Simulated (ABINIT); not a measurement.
# Quasiparticle gap of AlAs (F-43m) in ABINIT, part 3 of 3

How does a plane-wave GW calculation on AlAs (F-43m) run from the first input to the gap?

ABINIT 10.8.3; LDA and many-body steps on it, plane waves. Known limits of the many-body steps: not at the basis limit; exchange with frozen shells missing; no spin-orbit coupling; coarse k mesh.

So far. Step 4 (Empty states on the mesh, 4×4×4 mesh, 43 bands): On this mesh the gap is 1.351 eV. Step 5 (Screening, 4×4×4 mesh, 39 bands, screening to 106.1 eV): Local fields lower ε∞ by 11 %. On a Γ-centred mesh this coarse the value itself is usually too large, while a short band sum pulls it down.

## Step 6: Self-energy, 4×4×4 mesh, 39 bands, screening to 106.1 eV

The self-energy is evaluated for the states that the input lists, and the levels follow from it, in one-shot runs by the linearised quasiparticle equation.

This step: G0W0 on LDA, plane waves, norm-conserving pseudopotentials.

The input, run.abi:

```
acell 3*1.0 Angstrom
rprim 
  0.000000000000 2.830400000000 2.830400000000
  2.830400000000 0.000000000000 2.830400000000
  2.830400000000 2.830400000000 -0.000000000000
ntypat 2
znucl 13 33
natom 2
typat 1 2
xred 
  0.000000000000 0.000000000000 0.000000000000
  0.250000000000 0.250000000000 0.250000000000
pp_dirpath "pseudos"
pseudos "Al.upf, As.upf"
ecut 34
ngkpt 4 4 4
nshiftk 1
shiftk 0 0 0
kptopt 1
chksymbreak 0
istwfk *1
occopt 1
irdwfk 1
optdriver 4
nband 39
gwcalctyp 0
ecutsigx 34
symsigma 1
nkptgw 2
kptgw 
  0.0000000000 0.0000000000 0.0000000000
  0.5000000000 0.5000000000 0.0000000000
bdgw 
  7 13
  8 11
ecuteps 3.9
irdscr 1
ppmodel 1
indata_prefix "in"
outdata_prefix "out"
tmpdata_prefix "tmp"
```

The run is started by

```bash
$ OMP_NUM_THREADS=1 mpirun -n 4 abinit run.abi > log
```

Numbers of over 12 decimals in the logs are rounded to 6 here.

The program printed:

```text
.Version 10.8.3 of ABINIT. v10.8.2 released Aug 2026.

 Symmetries : space group F-4 3 m (#216); Bravais cF (face-center cubic)
[... echo of the input left out ...]
== DATASET  1 ==================================================================
-   mpi_nproc: 4, omp_nthreads: 1 (-1 if OMP is not activated)

--- !DatasetInfo
iteration_state: {dtset: 1, }
dimensions: {natom: 2, nkpt: 8, mband: 39, nsppol: 1, nspinor: 1, nspden: 1, mpw: 2914, }
cutoff_energies: {ecut:  34.0, pawecutdg:  -1.0, }
electrons: {nelect:   1.80000000E+01, charge:   0.00000000E+00, occopt:   1.00000000E+00, tsmear:   1.00000000E-02, }

 SIGMA: Calculation of the GW corrections

 Based on a program developped by R.W. Godby, V. Olevano, G. Onida, and L. Reining.
 Incorporated in ABINIT by V. Olevano, G.-M. Rignanese, and M. Torrent.
.Using double precision arithmetic ; gwpc =  8

[... cell and pseudopotentials left out ...]
--------------------------------------------------------------------------------

 ==== K-mesh for the wavefunctions ====
 Number of points in the irreducible wedge :     8
[... list of points left out ...]
 Together with 24 symmetry operations and time-reversal symmetry
 yields    64 points in the full Brillouin Zone.

 ==== Q-mesh for screening function ====
 Number of points in the irreducible wedge :     8
[... list of points left out ...]
 Together with 24 symmetry operations and time-reversal symmetry
 yields    64 points in the full Brillouin Zone.

 vcoul_init : cutoff-mode = AUXILIARY_FUNCTION
 q-points for optical limit:   1
     1)      0.000010    0.000020    0.000030
 setmesh: FFT mesh size selected  =    40x   40x   40
          total number of points  =        64000

 Number of electrons calculated from density =   18.0000; Expected =   18.0000
 average of density, n =  0.058817
 r_s =    1.5952
 omega_plasma =   23.3941 [eV]

 === KS Band Gaps ===
  >>>> For spin  1
   Minimum direct gap =   1.8347 [eV], located at k-point      :   0.0000  0.0000  0.0000
   Fundamental gap    =   1.3509 [eV], Top of valence bands at :   0.0000  0.0000  0.0000
                                       Bottom of conduction at :   0.5000  0.5000  0.0000
 SIGMA fundamental parameters:
 PLASMON POLE MODEL  1
 number of plane-waves for SigmaX                 2891
 number of plane-waves for SigmaC and W            113
 number of plane-waves for wavefunctions          2891
 number of bands                                    39
 number of independent spin polarizations            1
 number of spinorial components                      1
 number of k-points in IBZ                           8
 number of q-points in IBZ                           8
 number of symmetry operations                      24
 number of k-points in BZ                           64
 number of q-points in BZ                           64
 number of frequencies for dSigma/dE                 9
 frequency step for dSigma/dE [eV]                0.25
 number of omega for Sigma on real axis              0
 max omega for Sigma on real axis  [eV]           0.00
 zcut for avoiding poles [eV]                     0.10

 EPSILON^-1 parameters (SCR file):
 dimension of the eps^-1 matrix on file            113
 dimension of the eps^-1 matrix used               113
 number of plane-waves for wavefunctions          2891
 number of bands                                    39
 number of q-points in IBZ                           8
 number of frequencies                               2
 number of real frequencies                          1
 number of imag frequencies                          1

 matrix elements of self-energy operator (all in [eV])

 Perturbative Calculation

--- !SelfEnergy_ee
iteration_state: {dtset: 1, }
kpoint     : [   0.000,    0.000,    0.000, ]
spin       : 1
KS_gap     :    1.835
QP_gap     :    2.879
Delta_QP_KS:    1.044
data: !SigmaeeData |
     Band     E0 <VxcDFT>   SigX SigC(E0)      Z dSigC/dE  Sig(E)    E-E0       E
        7   3.709 -12.770 -15.317   1.958   0.785  -0.274 -13.232  -0.462   3.247
        8   3.709 -12.770 -15.317   1.958   0.785  -0.274 -13.232  -0.462   3.247
        9   3.709 -12.770 -15.317   1.958   0.785  -0.274 -13.232  -0.462   3.247
       10   5.544 -11.842  -7.656  -3.451   0.792  -0.262 -11.260   0.583   6.126
       11   7.973  -9.499  -4.835  -3.985   0.785  -0.273  -8.966   0.533   8.506
       12   7.973  -9.499  -4.835  -3.985   0.785  -0.273  -8.966   0.533   8.506
       13   7.973  -9.499  -4.835  -3.985   0.785  -0.273  -8.966   0.533   8.506

--- !SelfEnergy_ee
iteration_state: {dtset: 1, }
kpoint     : [   0.500,    0.500,    0.000, ]
spin       : 1
KS_gap     :    3.523
QP_gap     :    4.497
Delta_QP_KS:    0.974
data: !SigmaeeData |
     Band     E0 <VxcDFT>   SigX SigC(E0)      Z dSigC/dE  Sig(E)    E-E0       E
        8   1.536 -11.442 -14.619   2.417   0.770  -0.298 -12.028  -0.586   0.950
        9   1.536 -11.442 -14.619   2.417   0.770  -0.298 -12.028  -0.586   0.950
       10   5.060  -8.534  -4.576  -3.474   0.801  -0.248  -8.146   0.388   5.447
       11   5.922  -9.156  -5.076  -3.454   0.798  -0.252  -8.656   0.500   6.422

== END DATASET(S) ==============================================================
================================================================================

 -outvars: echo values of variables after computation  --------
           etotal      0.0000000000E+00
            nband          39
             nkpt           8
          spgroup         216
 [... the other variables as echoed above ...]

 Calculation completed.
```

Run time: 3.2 s. Hardware: 4 MPI ranks of Arm Neoverse V2, shared host; peak memory 0.5 GiB; 12 s of CPU time.

This step gave:

```yaml
g0w0_gap_on_the_points_computed: 2.2 eV
starting_gap_on_the_mesh: 1.351 eV
k_of_the_valence_top: 0, 0, 0
k_of_the_conduction_bottom: 0.5, 0.5, 0
z_at_the_valence_top: 0.785
z_at_the_conduction_bottom: 0.801
least_direct_g0w0_gap_on_the_computed_points: 2.879 eV
```

The gap on the mesh goes from 1.35 eV to 2.20 eV, a correction of +0.85 eV.

Limits: finite bands, cutoff and mesh; exchange with frozen shells missing; no spin-orbit coupling; coarse k mesh. v1 is the top filled band, c1 the lowest empty one. Levels before and after the correction, in eV, zero at the valence-band top of each column:

|  | conduction bottom | valence top |
| --- | --- | --- |
| Kohn-Sham | 1.35 | 0.00 |
| G0W0 | 2.20 | 0.00 |

|  | level | energy (eV) |
| --- | --- | --- |
| Kohn-Sham | Γ v3-v1 | 0.000 |
| Kohn-Sham | Γ c1 | 1.835 |
| Kohn-Sham | Γ c2-c4 | 4.264 |
| Kohn-Sham | (0.5 0.5 0) v2-v1 | -2.173 |
| Kohn-Sham | (0.5 0.5 0) c1 | 1.351 |
| Kohn-Sham | (0.5 0.5 0) c2 | 2.213 |
| G0W0 | Γ v3-v1 | 0.000 |
| G0W0 | Γ c1 | 2.879 |
| G0W0 | Γ c2-c4 | 5.259 |
| G0W0 | (0.5 0.5 0) v2-v1 | -2.297 |
| G0W0 | (0.5 0.5 0) c1 | 2.200 |
| G0W0 | (0.5 0.5 0) c2 | 3.175 |

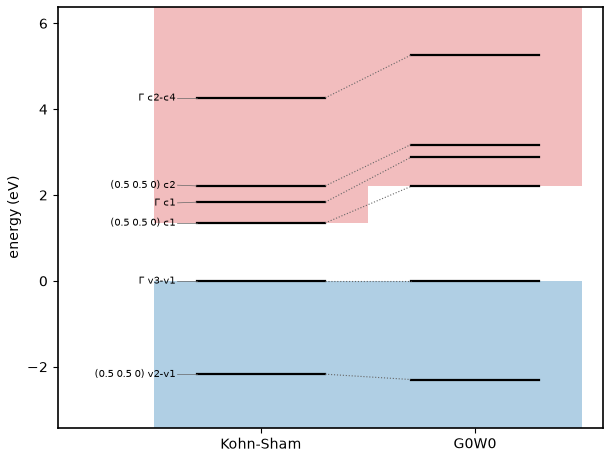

Levels before and after the correction. Shaded: valence and conduction bands.

## Step 7: Where the time went

Times are wall times on 4 MPI ranks of Arm Neoverse V2, shared host, good to a factor of about two.

| step | time | share | memory (GiB) |
| --- | --- | --- | --- |
| ground state | 7 s | 20 % | 0.29 |
| bands along the symmetry lines | 11 s | 30 % | 0.28 |
| empty states on the mesh | 9.2 s | 26 % | 0.27 |
| screening | 5.9 s | 16 % | 0.48 |
| self-energy | 3.2 s | 9 % | 0.5 |

## Step 8: What came out

```
LDA gap              : 1.35 eV, indirect
G0W0 gap on the mesh : 2.20 eV
GW settings          : 4×4×4 mesh, 39 bands, screening to 106.1 eV, Godby-Needs plasmon pole
known limits         : not at the basis limit; exchange with frozen shells missing; no spin-orbit coupling; coarse k mesh
```

**Reading.** G0W0 moves the gap on the mesh from 1.35 eV to 2.20 eV (+0.85 eV), with Z of 0.79 and 0.80 at the edges. Local fields lower the RPA ε∞ on this mesh from 17.67 to 15.76; a Γ-centred mesh this coarse tends to raise both, most where the direct gap is narrow, while a short band sum lowers them. Only 2 of the mesh's irreducible points were corrected, so a valley elsewhere could overtake. Against experiment, by G0W0@LDA: the direct gap of 2.88 eV lies −0.14 eV from the measured 3.018 eV (direct, 300 K, quoted 2023). An exciton line or allowed optical edge lies below the quasiparticle gap by the binding energy; a forbidden edge can push the onset above it. The calculation has static nuclei and no excitons; a measured gap holds zero-point and thermal motion, which mostly lowers it. Bands and cutoff are finite, so the gap is not at the basis limit. The miss can reach some tenths of an eV and take either sign; the mesh is an error of its own. In the G0W0 run levels were corrected at 2 k points alone, so a gap called «on the mesh» is the least over those, and an edge elsewhere would be missed. The 4×4×4 mesh is coarse for this cell, which bears on the long-range parts of exchange and screening. The norm-conserving file of at least one element keeps a d shell over frozen s and p shells of the same row. Exchange with those shells is missing from the self-energy, an error of 0.3 to 0.9 eV in cases checked, whose sign depends on which edge lies on those atoms. The many-body steps are scalar-relativistic: spin-orbit coupling is not in them.

[Paths, hosts, dates, memory and timing lines, banners, echoed tables and standing remarks are left out of the program output.]

[Logs are printed without paths, hosts, clocks, repeated set-up lines and the standing remarks that a program may print on its own settings, such as how far it seeks lower states.]

[Runs of the session that timed out or met a known fault of the program may be left out.]

[Hosts, paths, dates, database ids (printed as entryN), source tags and the programs' standing remarks are cut or masked in the printed files.]

[G0W0 gaps are taken among the corrected bands and points alone; a level outside them can change the order at an edge.]

[Where the unnamed code stands beside ABINIT at settings called matched, ABINIT's density can come from a denser mesh and the files from another edition; pairs whose starting gaps differed by over 0.03 eV were left out, so agreement reads better than it is.]
